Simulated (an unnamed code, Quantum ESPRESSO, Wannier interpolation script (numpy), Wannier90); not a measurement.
# YRh: Hall conductivities by two programs, part 2 of 2

Aim: run one cell of YRh through two programs and see how far the Hall conductivities agree.

unnamed code, and Quantum ESPRESSO with Wannier90; PBE, plane waves, spinors with spin–orbit coupling; Wannier interpolation.

So far. Step 4 (Berry-phase sums): On the meshes from coarse to fine the spin Hall component z:xy at 300 K reads 1163, 1491 and 1193 (hbar/e) S/cm. The last step changes it by about 25 %, so the sum is not converged. Step 5 (The state with spin–orbit coupling, Quantum ESPRESSO): The run, held to time reversal, converged; its Fermi energy lies at 15.96 eV on this program's zero.

## (9) Interpolation on dense meshes

Level of this step: Wannier interpolation of PBE plane-wave DFT on spinors with spin-orbit coupling, PseudoDojo norm-conserving fully relativistic potentials; rigid bands, intrinsic parts (Wannier interpolation script (numpy)).

The same sums are made on Wannier90's model.

A script takes Wannier90's subspace and gauge as they are, with no iterations of its own, and reads the exact spin matrices. Pairs of states closer than 0.02 eV are damped in the spin and orbital sums (the key broadening serves the optics alone). Meshes are rounded to multiples of the Wannier mesh, and the results are averaged over the point group, which imposes its zeros and equalities. The key l_leaves_out drops the listed p shells from the orbital operator. 

File berry.in:

```
seed = w
model = wannier90
reduce_mesh = true
fermi_energy = 15.96378
temperature = 300
threads = 2
electrons = 12
meshes = 24 24 24  48 48 48  72 72 72
outer_window = 9.85 52.11
frozen_window = 9.85 18.96
l_leaves_out = 2 5  # p shells of the metals
broadening = 0.2
```

On the command line:

```
python berry.py berry.in
```

Log:

```text
Wannier interpolation of Berry-phase quantities

 bands 74, functions 36, k-points 64 (4 4 4), neighbours 6
 states in the outer window: 66 to 72; frozen: 16 to 20
 subspace: Omega_I = 35.3714 A^2 [...]; least singular value of the projections 1.43e-02; [...]; share on the trial orbitals 0.9435
 total spread 59.5171 A^2
   n      centre (A)                     spread (A^2)
   1    1.7035    1.7035    1.7035     2.6107
   2    1.7035    1.7035    1.7035     2.6107
   3    1.7035    1.7035    1.7035     2.7407
   4    1.7035    1.7035    1.7035     2.7407
   5    1.7035    1.7035    1.7035     2.7408
   6    1.7035    1.7035    1.7035     2.7408
[...]
sums are averaged over 96 operations of the point group (48 with time reversal)
 Fermi level of the model for 12 electrons at 300 K: 15.9226 eV (-41 meV from the typed one)
 model ready after 6 s

 anomalous Hall conductivity at the Fermi level (S/cm)
   mesh            T = 0: yz          zx          xy    |  T: yz          zx          xy       seconds   points summed
   24   24   24          0.0         0.0         0.0  |         0.0         0.0         0.0      18.2     13824
   48   48   48          0.0         0.0         0.0  |         0.0         0.0         0.0       7.8      5376
   72   72   72          0.0         0.0         0.0  |         0.0         0.0         0.0      20.2     14080
 mesh 24 24 24: spin Hall z:xy x:yz y:zx    1128.3    1128.3    1128.3; orbital    1774.9    1774.9    1774.9; Nernst   0.000   0.000   0.000
 mesh 48 48 48: spin Hall z:xy x:yz y:zx    1438.6    1438.6    1438.6; orbital    1755.2    1755.2    1755.2; Nernst   0.000   0.000   0.000
 mesh 72 72 72: spin Hall z:xy x:yz y:zx    1167.3    1167.3    1167.3; orbital    1727.2    1727.2    1727.2; Nernst   0.000   0.000   0.000
 largest part removed by the averaging on the shifted mesh 24 24 24 (noise of model and mesh): ahc 0, shc 456, ohc 366

 at the Fermi level, T = 300 K: states below 12.000, density of states 0.966 /eV a cell
[...]
plasma energies xx yy zz (eV):    4.086    4.086    4.086
[...]
spin Hall conductivity ((hbar/e) S/cm); rows current, columns field
   x         0.0        0.0        0.0
             0.0        0.0     1167.3
             0.0    -1167.3        0.0
   y         0.0        0.0    -1167.3
             0.0        0.0        0.0
          1167.3        0.0        0.0
   z         0.0     1167.3        0.0
         -1167.3        0.0        0.0
             0.0        0.0        0.0
 orbital (atom-centred) Hall conductivity ((hbar/e) S/cm); rows current, columns field
   x         0.0        0.0        0.0
             0.0        0.0     1727.2
             0.0    -1727.2        0.0
   y         0.0        0.0    -1727.2
             0.0        0.0        0.0
          1727.2        0.0        0.0
   z         0.0     1727.2        0.0
         -1727.2        0.0        0.0
             0.0        0.0        0.0
[...]
done after 52 s
```

The job ended after 52 s (2 threads of Arm Neoverse V1, shared host; peak memory 0.34 GiB; 1.7 min of CPU time).

Counting electrons on the dense mesh moves the Fermi energy by -41 meV from the typed one; the mesh and smearing of the self-consistent run and the miss of the model all enter. All sums of the script use the moved value.

The model follows the run's bands within 1.5 eV of the Fermi energy to 24 meV r.m.s. and 120 meV at worst, inside the 50 and 400 meV that were set as limits.

On the meshes from coarse to fine the spin Hall component z:xy at 300 K reads 1128, 1439 and 1167 (hbar/e) S/cm. The last step changes it by about 23 %, so the sum is not converged.

## (10) The two chains compared

Potentials: PAW in the unnamed code, norm-conserving in Quantum ESPRESSO. Cutoffs 420 and 1020.4 eV, self-consistent meshes 6×6×6 and 6×6×6, smearing 0.05 and 0.05 eV.

| quantity | unnamed code | Quantum ESPRESSO |
| --- | --- | --- |
| spin Hall conductivity ((hbar/e) S/cm) | 1193 | 1167 |
| miss along the path near the Fermi energy, r.m.s. (eV) | 0.02545 | 0.024 |

The runs together, line z:xy. The spin Hall conductivity, z:xy by shift of the Fermi energy, zero at the neutral filling; values in (hbar/e) S/cm:

| shift of the Fermi energy (eV) | unnamed code | Quantum ESPRESSO |
| --- | --- | --- |
| -1.4 | 252 | 257 |
| -1.2 | 82.7 | 84.8 |
| -1.0 | 37.2 | 38 |
| -0.8 | 106 | 112 |
| -0.6 | 183 | 182 |
| -0.4 | 175 | 167 |
| -0.2 | 386 | 362 |
| 0.0 | 1193 | 1167 |
| 0.2 | 412 | 417 |
| 0.4 | 211 | 213 |
| 0.6 | 175 | 184 |
| 0.8 | 175 | 193 |
| 1.0 | 182 | 204 |
| 1.2 | 158 | 178 |
| 1.4 | 130 | 133 |

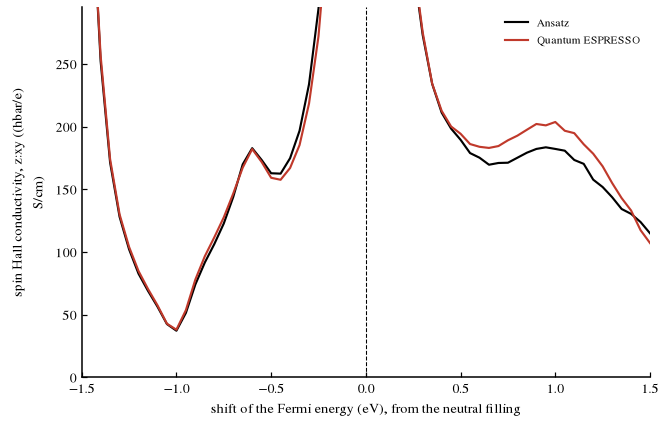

Spin Hall conductivity, z:xy against shift of the Fermi energy.

## (11) Results

| Item | Value |
| --- | --- |
| spin Hall conductivity, the unnamed code | 1193 (hbar/e) S/cm |
| spin Hall conductivity, Quantum ESPRESSO | 1167 (hbar/e) S/cm |

The spin Hall conductivities, 1193 and 1167, differ by 2.2 % of the larger, which lies inside the last mesh step of the sums (298), so no difference between the programs is shown. In doubt for the unnamed code: the spin Hall value (not converged in the mesh). In doubt for Quantum ESPRESSO: the spin Hall value (not converged in the mesh). Over the scan the two curves (z:xy) lie furthest apart at a shift of -0.05 eV (971 against 938), which is 2.8 % of the larger curve's peak. Both models are summed by one script on like meshes, so this tests the states and the Wannier functions, not the sum. The spin operators differ too: projected for the unnamed code, exact for Quantum ESPRESSO. postw90, at 0 K, on coarse meshes and at the typed Fermi energy (+41 meV from the one used above), gives a spin Hall component z:xy of 1180 on 12×12×12; sums at 0 K on such meshes scatter, so these are rough checks. The orbital Hall values in the logs, 1615 and 1727, rest on different operators (the key l_leaves_out is set in one alone) and can't be compared. Only the intrinsic part is computed; wherever there are carriers, scattering adds side-jump and skew parts of either sign.

[Logs and program files are shortened in this print: banners, set-up blocks, solver, clock and traceback lines can be left out without a mark of their own.]

[Logs are printed without paths, hosts, clocks, repeated set-up lines and the standing remarks that a program may print on its own settings, such as how far it seeks lower states.]

[Hosts, paths, dates, database ids (printed as entryN), source tags and the programs' standing remarks are cut or masked in the printed files.]

[Where a cell is said to come from a database of computed structures, the database is the Materials Project.]

[Lattice constants of own cells that a recipe calls measured were typed without a cited source.]

[This study's Quantum ESPRESSO runs used version 7.5.]
